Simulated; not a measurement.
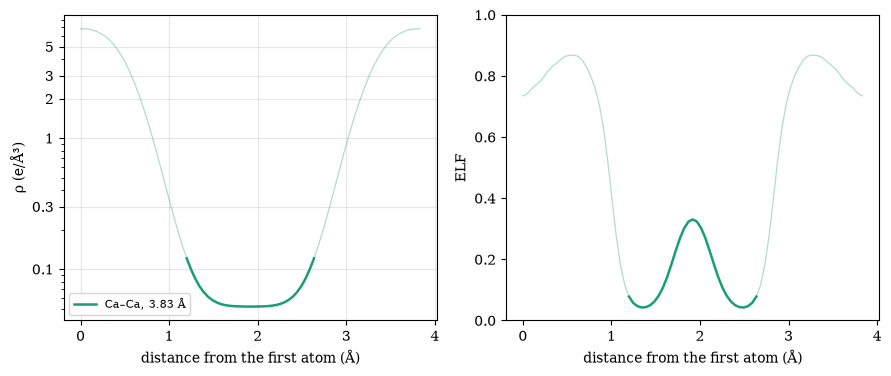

*Ca. Valence charge density (pseudo) and ELF along straight lines between neighbouring atoms. Thin, pale parts lie inside the atomic spheres.*

Space group Im-3m; started from the measured structure prototype, which need not be the ambient phase.

Computed with an electronic-structure code, DFT, r2SCAN, plane waves, PAW.

In a PAW calculation such maps are meaningful between the atoms, not at the nuclei.

> What can be read from the curves?

Ca–Ca (3.83 Å): ρ at the midpoint is about 0.05 e/Å³; the ELF is about 0.35 at the midpoint (no localised pair shows between them).

Timing: the r2SCAN single point behind this took 2.3 s on one thread of Intel Xeon Platinum 8488C (Sapphire Rapids). The host was shared with other jobs. The program was a development build.
